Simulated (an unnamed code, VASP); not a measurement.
# Cross-check of Ti3Pt between VASP and the unnamed code

Wanted: the spread between two codes on one cell, functional and k mesh.

Calculated with the unnamed code; plane waves, with VASP 6.6.1 beside it; relaxation of cell and atoms at r2SCAN.

### 1. Starting point

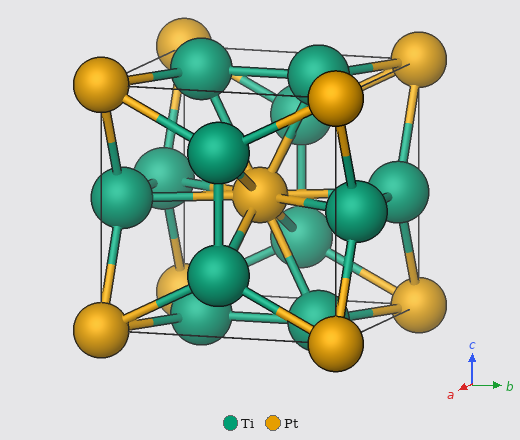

The starting structure, seen slightly off an axis (titanium teal, platinum orange). Some periodic images of atoms are drawn too.

### 2. The unnamed code: relaxation of cell and atoms, r2SCAN

The unnamed code runs on its default PAW (the set named soft_2) files.

The relaxed volume is the usual yardstick between codes: its relative difference is about their pressure difference at one cell divided by the bulk modulus.

Contents of input.yaml:

```yaml
crystal:
  lattice:
    - [5.03, 0.0, 0.0]
    - [0.0, 5.03, 0.0]
    - [0.0, 0.0, 5.03]
  atoms:
    - { symbol: Ti, position: [0.25, 0.0, 0.5] }
    - { symbol: Ti, position: [0.5, 0.75, 0.0] }
    - { symbol: Ti, position: [0.75, 0.0, 0.5] }
    - { symbol: Ti, position: [0.5, 0.25, 0.0] }
    - { symbol: Ti, position: [0.0, 0.5, 0.75] }
    - { symbol: Ti, position: [0.0, 0.5, 0.25] }
    - { symbol: Pt, position: [0.0, 0.0, 0.0] }
    - { symbol: Pt, position: [0.5, 0.5, 0.5] }
hamiltonian:
  xc: r2scan
  pseudopotentials: { kind: paw }
kpoints:
  mp_grid: { grid: [4, 4, 4] }
scf:
  occupations: { method: fermi_dirac, width: 0.05 }
relax:
  f_tol: 0.01
  max_steps: 60
  cell: { stress_tol: 0.05 }
output:
  forces: true
  stress: true
```

Launch:

```sh
> dft run input.yaml --threads 4 --pin off --max-ram 9216MiB --backend cpu --events-out ev --progress --plain --runs-dir out
```

Numbers of over 12 decimals in the logs are rounded to 6 here.

Log:

```text
Engine: dft, aarch64-unknown-linux-gnu
Pseudopotentials: kind: paw
Pseudopotential: Ti, paw, valence charge 12, recommended cutoff 500 eV (meta_gga), Ti.paw
Pseudopotential: Pt, paw, valence charge 18, recommended cutoff 500 eV (meta_gga), Pt.paw
Functional definition: r2SCAN
  parameter k0 = 0.174
  parameter k1 = 0.065
  parameter a1 = 4.9479
  exchange = r2scan_x(k0 = k0, k1 = k1, a1 = a1)
  correlation = r2scan_c
Crystal: 8 atoms, lattice volume = 127.264 Å³
Basis set: ecut = 500 eV, 3239 PW (Γ), exchange–correlation on 160×160×160 points (64 copies of the dense FFT grid, shifted against one another)
Bands: 65, of which v1, the nominal top of the filled ones, is band 54 counted from 1 (53 counted from 0)
Symmetry: 48 space group operations
Space group: Pm-3n (ITA 223), of the structure as read, at distance tolerance 5.0e-5 Å
k-points: 10 of 64
Non-local potential: Ti, projectors of the file, l = 0: 3, l = 1: 2, l = 2: 3, l = 3: 1
Non-local potential: Pt, projectors of the file, l = 0: 3, l = 1: 2, l = 2: 2, l = 3: 1
PAW form: soft (Blöchl's): semilocal exchange-correlation on the pseudo side does not see the compensation charge
PAW frozen core: Ti, regenerated for the run's functional (the file was generated under x = pbe(κ = 0.804, μ = 0.219515), c = pbe(β = 0.066725))
PAW frozen core: Pt, regenerated for the run's functional (the file was generated under x = pbe(κ = 0.804, μ = 0.219515), c = pbe(β = 0.066725))
PAW one-centre angular grid: Ti, 590 points (default); XC on 160 Gauss nodes
PAW one-centre angular grid: Pt, 590 points (default); XC on 160 Gauss nodes
Initial density: superposition of atomic densities (neutral atoms: chi_scale 0, normalization atom), corrected by the library's trained network
Initial wavefunctions: pseudopotential atomic-orbital guess
Functional: x = r2scan, c = r2scan; τ floored in thin density (d = 2e-4 eV/Å³)
SCF iter   1: F=—  HF=-40105.342722 eV  |F-HF|=—  |Δ(HF+E_count)|=         —  Δρ=2.12e-2  dr2=9.62e-1  dr2_τ=1.47e-1  ethr=1.77e-3  ⟨swp⟩=5.5  Hψ=2106  notcnv=0  defer=2
preconditioner: auto → Kerker (q_TF=auto, 2.655 Å⁻¹)  [metal: Δε(μ)=0.044 eV  Ē_g=4.542 eV  σ=0.050 eV  W_gap=0.21  n_scr=32 (ndim 8)  ℏωp=21.8 eV  f_vac=0.000  D(μ)=10.79/eV (n_scr^D=122)]
SCF iter   2: F=—  HF=-40105.412671 eV  |F-HF|=—  |Δ(HF+E_count)|=   6.99e-2  Δρ=5.97e-3  dr2=3.87e-2  dr2_τ=3.96e-2  ethr=8.91e-4  ⟨swp⟩=3.3  Hψ=1142  notcnv=0  defer=13
SCF iter   3: F=—  HF=-40105.418897 eV  |F-HF|=—  |Δ(HF+E_count)|=   6.23e-3  Δρ=3.22e-3  dr2=1.47e-2  dr2_τ=7.08e-4  ethr=3.58e-5  ⟨swp⟩=2.0  Hψ=923  notcnv=0  defer=13
SCF iter   4: F=—  HF=-40105.420549 eV  |F-HF|=—  |Δ(HF+E_count)|=   1.65e-3  Δρ=1.33e-3  dr2=2.31e-3  dr2_τ=2.31e-4  ethr=1.36e-5  ⟨swp⟩=2.0  Hψ=858  notcnv=0  defer=13
SCF iter   5: F=—  HF=-40105.420584 eV  |F-HF|=—  |Δ(HF+E_count)|=   3.44e-5  Δρ=2.02e-4  dr2=6.94e-5  dr2_τ=3.66e-6  ethr=2.14e-6  ⟨swp⟩=2.1  Hψ=995  notcnv=0  defer=13
SCF iter   6: F=—  HF=-40105.420607 eV  |F-HF|=—  |Δ(HF+E_count)|=   2.32e-5  Δρ=5.21e-5  dr2=5.00e-6  dr2_τ=1.33e-7  ethr=6.43e-8  ⟨swp⟩=2.5  Hψ=944  notcnv=0  defer=13
SCF iter   7: F=—  HF=-40105.420607 eV  |F-HF|=—  |Δ(HF+E_count)|=   2.26e-7  Δρ=1.29e-5  dr2=2.99e-7  dr2_τ=9.52e-9  ethr=4.63e-9  ⟨swp⟩=2.2  Hψ=957  notcnv=0  defer=13
SCF iter   8: F=-40105.420607 eV  HF=-40105.420607 eV  |F-HF|=9.62e-9  |Δ(HF+E_count)|=   4.69e-8  Δρ=3.40e-6  dr2=1.97e-8  dr2_τ=7.82e-10  ethr=9.26e-11  ⟨swp⟩=4.0  Hψ=1927  notcnv=0
SCF 1 converged in 8 iterations: F = -40105.420607 eV  dr2 = 1.97e-8
  greatest PAW one-centre occupation: 1.001 electrons in one spin orbital (limit 2), on the Ti atom at site 5 (counted from 0), in its partial waves of l = 1
relax step   1: F+E_penalty+E_count = -40105.42060675 eV  Δ(F+E_penalty+E_count) = +0.000e0 eV  max|allowed force component| = 5.320e-17 eV/Å  Δτ_max = 0.0000 Å  P = -0.903 GPa  Ω = 127.264 Å³  (8 SCF iters, dr2 threshold 1.00e-7 eV, accepted)
[...]
relax step   2: F+E_penalty+E_count = -40105.42091269 eV  Δ(F+E_penalty+E_count) = -3.059e-4 eV  max|allowed force component| = 9.028e-17 eV/Å  Δτ_max = 0.0000 Å  P = +1.049 GPa  Ω = 125.806 Å³  energy of the carried Pulay correction = +8.810e-4 eV  (6 SCF iters, dr2 threshold 8.00e-7 eV, rejected (line search))
[...]
relax step   3: F+E_penalty+E_count = -40105.42295444 eV  Δ(F+E_penalty+E_count) = -2.348e-3 eV  max|allowed force component| = 4.192e-17 eV/Å  Δτ_max = 0.0000 Å  P = -0.009 GPa  Ω = 126.585 Å³  energy of the carried Pulay correction = +4.089e-4 eV  (8 SCF iters, accepted)
[...]
relax step   4: F+E_penalty+E_count = -40105.42259751 eV  Δ(F+E_penalty+E_count) = +3.569e-4 eV  max|allowed force component| = 6.953e-17 eV/Å  Δτ_max = 0.0000 Å  P = -0.011 GPa  Ω = 126.585 Å³  stress off target by 1.08e-2 GPa  SCF on the basis re-selected at this cell (its energy is not comparable with the rows above)  (4 SCF iters)
basis re-selected at this cell: Δ(F+E_penalty+E_count) = +3.569e-4 eV, ΔP = -0.002 GPa vs the last step (what re-selecting the basis moved, of the pressure what is left beyond the Pulay correction that the steps carried, after the strain that the cell walked since its last selection, with what the two solves' SCF thresholds leave and, on support functions, any second-order correction that the steps lacked; it is no m [...]
SCF converged after 4 iterations
Free energy (F): -40105.422598 eV
Harris-Foulkes:  -40105.422598 eV  (|F-HF|=1.46e-11)
Internal energy: -40105.342232 eV  (E = F + TS)
E sigma→0 (E₀):  -40105.382415 eV
Entropy (-TS):   -0.080365 eV (-10.046 meV/atom)
Fermi energy:    16.470365 eV
--- Per-component energies (eV) ---
  E_band       = -1336.872709
  E_kinetic    = 2917.693386
  E_local      = -8008.547147  (includes V_loc(G=0)·N_el)
  E_nonlocal   = 439.657190
  E_hartree    = 3187.407163
  E_xc         = -1064.463634
  E_vxc        = -1483.537395  (∫ρ·V_xc dr)
  E_paw        = -25299.011752  (= ΣΔE_a)
  E_vpaw       = -1676.610234  (= ΣTr[D̂ρ^β])
  E_aug_tail   = 0.000895  (compensation charges beyond the density's cutoff)
  E_vtau       = 99.657000  (kinetic-family band-sum trace: ∫τ·v_τ [+ j·A + Jᵃ·Aᵃ] dr)
  E_ewald      = -12276.094601
  E_core_change = -1.983732  (= ΣΔE_core)
  E_smearing   = -0.080365  (= −TS)
  E_closure    = -0.000000  (closes the sum)
  Σ components = -40105.422598   (vs F -40105.422598, Δ=0.00e0)
--- Forces (eV/Å), atoms counted from 1 ---
  atom   1  Ti    -0.00000000    -0.00000000     0.00000000
  atom   2  Ti     0.00000000    -0.00000000     0.00000000
  atom   3  Ti     0.00000000     0.00000000    -0.00000000
  atom   4  Ti    -0.00000000     0.00000000    -0.00000000
  atom   5  Ti    -0.00000000    -0.00000000     0.00000000
  atom   6  Ti     0.00000000     0.00000000    -0.00000000
  atom   7  Pt    -0.00000000     0.00000000    -0.00000000
  atom   8  Pt     0.00000000    -0.00000000    -0.00000000
  max |Σ_I F_I| component: 8.10e-18 eV/Å
--- Stress (GPa, compression-positive) ---
       -0.010827      -0.000000      -0.000000
       -0.000000      -0.010827      -0.000000
       -0.000000      -0.000000      -0.010827
  P = ⅓ Tr σ = -0.0108 GPa (-0.108 kbar)
--- Relaxed structure (3 steps of the walk, 2 accepted, 1 SCFs on fresh bases) ---
  F+E_penalty+E_count = -40105.42259751 eV   max|allowed force component| = 6.953e-17 eV/Å   (the final SCF, on the basis selected at the relaxed cell)
  cell:  # Å, volume = 126.5852 Å³
    - [5.021047, 0.0, 0]
    - [0, 5.021047, 0]
    - [0, 0, 5.021047]
  atoms:
    - { symbol: Ti, position: [0.25, 0, 0.5] }
    - { symbol: Ti, position: [0.5, 0.750000, 0] }
    - { symbol: Ti, position: [0.750000, 0, 0.5] }
    - { symbol: Ti, position: [0.5, 0.25, 0] }
    - { symbol: Ti, position: [0, 0.5, 0.750000] }
    - { symbol: Ti, position: [0, 0.5, 0.25] }
    - { symbol: Pt, position: [0, 0, 0] }
    - { symbol: Pt, position: [0.5, 0.5, 0.5] }
```

It took 13 s on 4 threads of Arm Neoverse V1, shared host; peak memory 0.81 GiB; 48 s of CPU time.

(Part 1 of 2 ends here.)

[Lines on the potential files, build, host, timing and source positions are cut from VASP's logs without a mark.]

[Logs are printed without paths, hosts, clocks, repeated set-up lines and the standing remarks that a program may print on its own settings, such as how far it seeks lower states.]

[Hosts, paths, dates, database ids (printed as entryN), source tags and the programs' standing remarks are cut or masked in the printed files.]
